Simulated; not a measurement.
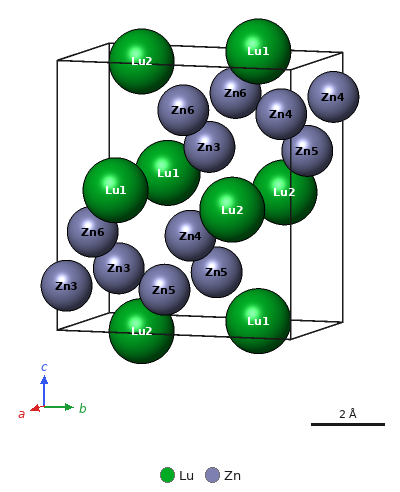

**Figure 1.** The structure as given in the input (spheres-only view of the cell 2 times as large as that of the calculation, set on its symmetry axes, seen slightly off an axis; atoms are numbered from 1 in the order of the input). An atom can appear more than once, as a periodic image.

## LuZn$_{2}$: single-point calculation

LuZn$_{2}$ (6 atoms in the cell), computed with DFT PBEsol, scalar-relativistic, plane waves, PAW, no spin polarisation.

The structure derives from a Materials Project entry. Figures and captions count atoms from 1; the log counts them from 0 in places.

## What the program printed
```
Engine: dft, aarch64-unknown-linux-gnu
Pseudopotentials: kind: paw
Pseudopotential: Lu, paw, valence charge 25, recommended cutoff 420 eV (normal), Lu.paw
Pseudopotential: Zn, paw, valence charge 12, recommended cutoff 420 eV (normal), Zn.paw
Functional definition: PBEsol
  exchange = pbesol_x
  correlation = pbesol_c
Crystal: 6 atoms, lattice volume = 112.123 Å³
Basis set: ecut = 420 eV, 2197 PW (Γ), exchange–correlation on 80×80×80 points (8 copies of the dense FFT grid, shifted against one another)
Bands: 59, of which v1, the nominal top of the filled ones, is band 49 counted from 1 (48 counted from 0)
Symmetry: 8 space group operations
Space group: Imma (ITA 74), of the structure as read, at distance tolerance 4.8e-5 Å
k-points: 46 of 216
Non-local potential: Lu, projectors of the file, l = 0: 3, l = 1: 2, l = 2: 2, l = 3: 3
Non-local potential: Zn, projectors of the file, l = 0: 2, l = 1: 2, l = 2: 3, l = 3: 1
PAW form: soft (Blöchl's): semilocal exchange-correlation on the pseudo side does not see the compensation charge
PAW frozen core: Lu, regenerated for the run's functional, and the local potential with it (the file was generated under x = pbe(κ = 0.804, μ = 0.2195149727645171), c = pbe(β = 0.06672455060314922))
PAW frozen core: Zn, regenerated for the run's functional, and the local potential with it (the file was generated under x = pbe(κ = 0.804, μ = 0.2195149727645171), c = pbe(β = 0.06672455060314922))
PAW one-centre angular grid: Lu, 590 points (default); XC on 64 Gauss nodes
PAW one-centre angular grid: Zn, 590 points (default); XC on 64 Gauss nodes
Initial density: superposition of atomic densities (neutral atoms: chi_scale 0, normalization atom), corrected by the library's trained network
Initial wavefunctions: pseudopotential atomic-orbital guess
Functional: x = pbesol(κ = 0.804, μ = 0.12345679012345678), c = pbesol(β = 0.046)
SCF iter   1: F=—  HF=-42348.854442 eV  |F-HF|=—  |Δ(HF+E_count)|=         —  Δρ=3.87e-3  dr2=1.23e-2  ethr=1.77e-3  ⟨swp⟩=6.5  Hψ=11047  notcnv=0  defer=12
preconditioner: auto → Kerker (q_TF=auto, 2.668 Å⁻¹)  [metal: Δε(μ)=0.041 eV  Ē_g=11.485 eV  σ=0.100 eV  W_gap=0.23  n_scr=36 (ndim 8)  ℏωp=34.0 eV  f_vac=0.000  D(μ)=2.36/eV (n_scr^D=16)]
SCF iter   2: F=—  HF=-42348.842405 eV  |F-HF|=—  |Δ(HF+E_count)|=   1.20e-2  Δρ=1.34e-3  dr2=4.01e-3  ethr=1.26e-5  ⟨swp⟩=3.0  Hψ=6692  notcnv=0  defer=29
SCF iter   3: F=—  HF=-42348.841626 eV  |F-HF|=—  |Δ(HF+E_count)|=   7.79e-4  Δρ=1.18e-3  dr2=2.15e-3  ethr=4.09e-6  ⟨swp⟩=2.0  Hψ=4584  notcnv=0  defer=29
SCF iter   4: F=—  HF=-42348.841086 eV  |F-HF|=—  |Δ(HF+E_count)|=   5.40e-4  Δρ=4.69e-4  dr2=2.53e-4  ethr=2.19e-6  ⟨swp⟩=2.0  Hψ=4654  notcnv=0  defer=29
SCF iter   5: F=—  HF=-42348.841009 eV  |F-HF|=—  |Δ(HF+E_count)|=   7.73e-5  Δρ=2.70e-4  dr2=7.54e-5  ethr=2.58e-7  ⟨swp⟩=3.2  Hψ=6658  notcnv=0  defer=29
SCF iter   6: F=—  HF=-42348.840985 eV  |F-HF|=—  |Δ(HF+E_count)|=   2.39e-5  Δρ=8.22e-5  dr2=4.77e-6  ethr=7.70e-8  ⟨swp⟩=2.0  Hψ=4737  notcnv=0  defer=29
SCF iter   7: F=—  HF=-42348.840982 eV  |F-HF|=—  |Δ(HF+E_count)|=   3.28e-6  Δρ=2.43e-5  dr2=7.59e-7  ethr=4.87e-9  ⟨swp⟩=3.1  Hψ=5828  notcnv=0  defer=29
SCF iter   8: F=—  HF=-42348.840982 eV  |F-HF|=—  |Δ(HF+E_count)|=   1.13e-7  Δρ=9.45e-6  dr2=1.21e-7  ethr=7.74e-10  ⟨swp⟩=2.3  Hψ=5251  notcnv=0  defer=29
SCF iter   9: F=-42348.840982 eV  HF=-42348.840982 eV  |F-HF|=6.13e-8  |Δ(HF+E_count)|=   1.12e-8  Δρ=6.04e-6  dr2=2.50e-8  ethr=1.02e-10  ⟨swp⟩=11.8  Hψ=17275  notcnv=0
SCF 1 converged in 9 iterations: F = -42348.840982 eV  dr2 = 2.50e-8
  greatest PAW one-centre occupation: 0.998 electrons in one spin orbital (limit 2), on the Lu atom at site 1 (counted from 0), in its partial waves of l = 0
SCF converged after 9 iterations
Free energy (F): -42348.840982 eV
Harris-Foulkes:  -42348.840982 eV  (|F-HF|=6.13e-8)
Internal energy: -42348.829227 eV  (E = F + TS)
E sigma→0 (E₀):  -42348.835104 eV
Entropy (-TS):   -0.011755 eV (-1.959 meV/atom)
Fermi energy:    12.793413 eV
--- Per-component energies (eV) ---
  E_band       = 242.208525
  E_kinetic    = 1364.262885
  E_local      = -19321.892756  (includes V_loc(G=0)·N_el)
  E_nonlocal   = 3598.484268
  E_hartree    = 8089.397131
  E_xc         = -981.743706
  E_vxc        = -732.587358  (∫ρ·V_xc dr)
  E_paw        = -21650.083724  (= ΣΔE_a)
  E_vpaw       = -844.831802  (= ΣTr[D̂ρ^β])
  E_aug_tail   = -0.001388  (compensation charges beyond the density's cutoff)
  E_ewald      = -13452.825691
  E_core_change = 5.573755  (= ΣΔE_core)
  E_smearing   = -0.011755  (= −TS)
  E_closure    = -0.000000  (closes the sum)
  Σ components = -42348.840982   (vs F -42348.840982, Δ=0.00e0)
--- Forces (eV/Å), atoms counted from 1 ---
  atom   1  Lu     0.00000000     0.00000000     0.01436370
  atom   2  Lu     0.00000000     0.00000000    -0.01436370
  atom   3  Zn     0.00000000     0.00145605    -0.02779369
  atom   4  Zn     0.00000000    -0.00145605     0.02779369
  atom   5  Zn     0.00000000    -0.00145605    -0.02779369
  atom   6  Zn     0.00000000     0.00145605     0.02779369
  max |Σ_I F_I| component: 1.39e-17 eV/Å
--- Stress (GPa, compression-positive) ---
       -2.394965       0.000000       0.000000
        0.000000      -2.490401       0.000000
        0.000000       0.000000      -2.801265
  P = ⅓ Tr σ = -2.5622 GPa (-25.622 kbar)
--- Band table (eV; the first three rows and the last of 46) ---
  k-point 0: bands = ["-43.4309", "-43.4191", "-14.2358", "-14.1448", "-14.1240", "-14.0977", "-14.0826", "-13.9634", "4.0942", "5.3501", "5.3667", "5.4198", "5.4295", "5.4315", "5.4668", "5.6133", "5.6158", "5.6921", "5.7402", "5.7513", "5.7700", "5.8041", "5.8154", "5.9615", "5.9992", "6.0588", "6.1889", "6.1984", "6.2253", "7.7730", "7.7840", "7.7892", "7.8009", "7.8021", "7.8062", "7.8086", "7.8112", "7.8138", "7.8165", "7.8183", "7.8258", "7.8340", "7.8389", "8.4930", "10.4252", "11.4486", "11.5592", "11.7636", "12.1065", "12.5058", "13.2266", "14.9785", "15.6884", "16.2341", "16.9923", "17.2036", "17.3406", "17.7241", "18.1879"]
  k-point 1: bands = ["-43.4301", "-43.4198", "-14.2184", "-14.1449", "-14.1253", "-14.1024", "-14.0880", "-13.9816", "4.4397", "5.2910", "5.3575", "5.4030", "5.4468", "5.4772", "5.5110", "5.5212", "5.5970", "5.6774", "5.6950", "5.7558", "5.7872", "5.8901", "5.8925", "5.9865", "5.9996", "6.0509", "6.1488", "6.1732", "6.3048", "7.7809", "7.7856", "7.7889", "7.7972", "7.8005", "7.8027", "7.8077", "7.8128", "7.8147", "7.8151", "7.8186", "7.8199", "7.8330", "7.8349", "8.5018", "9.5691", "11.2635", "11.6857", "11.9084", "12.3293", "12.3689", "13.2817", "14.8818", "15.4221", "16.4379", "16.7542", "16.7871", "17.2338", "17.9177", "18.1093"]
  k-point 2: bands = ["-43.4278", "-43.4218", "-14.1737", "-14.1453", "-14.1274", "-14.1096", "-14.0987", "-14.0300", "5.1740", "5.2369", "5.3532", "5.3627", "5.4430", "5.4594", "5.5009", "5.5534", "5.6706", "5.6752", "5.7262", "5.7285", "5.8055", "5.8919", "6.0235", "6.0436", "6.0704", "6.0770", "6.1617", "6.1831", "6.3679", "7.7799", "7.7852", "7.7932", "7.7965", "7.7966", "7.7987", "7.8089", "7.8089", "7.8128", "7.8150", "7.8170", "7.8208", "7.8268", "7.8302", "8.5727", "8.7023", "10.2002", "11.0446", "11.6887", "12.6285", "12.7696", "13.4052", "14.3112", "14.9333", "16.2403", "16.7656", "17.4794", "17.9469", "18.2499", "18.2606"]
  k-point 45: bands = ["-43.4296", "-43.4203", "-14.2471", "-14.1779", "-14.1137", "-14.0976", "-14.0665", "-13.9579", "5.2457", "5.2705", "5.3642", "5.4039", "5.4375", "5.4649", "5.5703", "5.6204", "5.6456", "5.6604", "5.7117", "5.7346", "5.8023", "5.8850", "5.9325", "5.9543", "6.0067", "6.1253", "6.1809", "6.2166", "7.1334", "7.2322", "7.5789", "7.7856", "7.7900", "7.7901", "7.7920", "7.7937", "7.7977", "7.8112", "7.8132", "7.8146", "7.8244", "7.8259", "7.8382", "7.8395", "7.9715", "8.8758", "12.2232", "12.4484", "13.9619", "14.0117", "15.0618", "15.1678", "15.2161", "15.5631", "16.0384", "16.0691", "16.3657", "17.1271", "17.4211"]
```

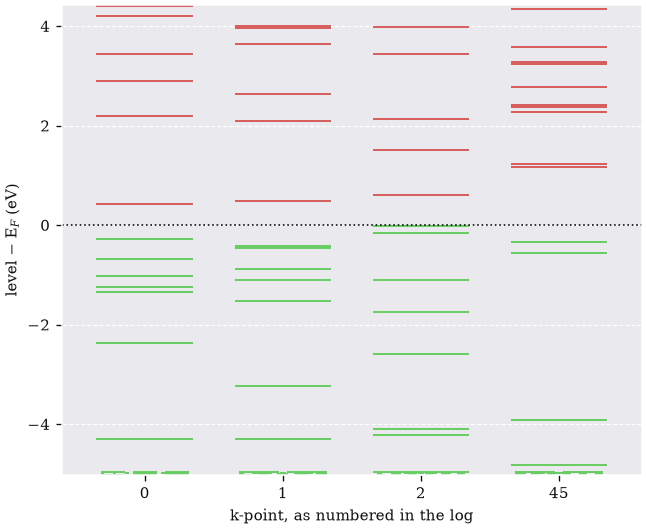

**Figure 2.** Kohn–Sham levels near the Fermi level (dotted) at the few k-points that the log prints; levels within 0.02 eV of each other stand side by side. The system is metallic on the full mesh.

This output came from the following input.

## Input
```yaml
crystal:
  lattice:
    - [-2.19056163, 3.41360974, 3.74855865]
    - [2.19056163, -3.41360974, 3.74855865]
    - [2.19056163, 3.41360974, -3.74855865]
  atoms:
    - { symbol: Lu, position: [0.77728857, 0.52728857, 0.25] }
    - { symbol: Lu, position: [0.22271143, 0.47271143, 0.75] }
    - { symbol: Zn, position: [0.20643989, 0.16602321, 0.04041668] }
    - { symbol: Zn, position: [0.79356011, 0.83397679, 0.95958332] }
    - { symbol: Zn, position: [0.62560653, 0.16602321, 0.45958332] }
    - { symbol: Zn, position: [0.37439347, 0.83397679, 0.54041668] }
basis:
  ecutwfc: 420
kpoints:
  mp_grid: { grid: [6, 6, 6] }
hamiltonian:
  xc: pbesol
scf:
  occupations: { method: gaussian, width: 0.1 }
output:
  forces: true
  stress: true
  eigenvalues: true
```

Run as:
```bash
dft run input.yaml --threads 8 --pin off --max-ram 14336MiB --backend cpu --events-out ev --progress --plain --runs-dir out
```

## Results in brief

| quantity | value |
| --- | --- |
| outcome | converged |
| space group (tolerance 0.01 Å) | Imma (74) |
| electrons treated | 98 |
| free energy | −42348.8410 eV |
| Fermi energy | 12.793 eV |
| gap on the k-point mesh | none (metallic) |
| pressure | −2.56 GPa |
| largest force (length of the vector) | 0.028 eV/Å |
| hardware | 8 threads of Arm Neoverse V2, 24 GiB of memory available, shared host |
| wall time | 3.6 s (CPU time 26 s) |
| peak memory | 0.73 GiB |
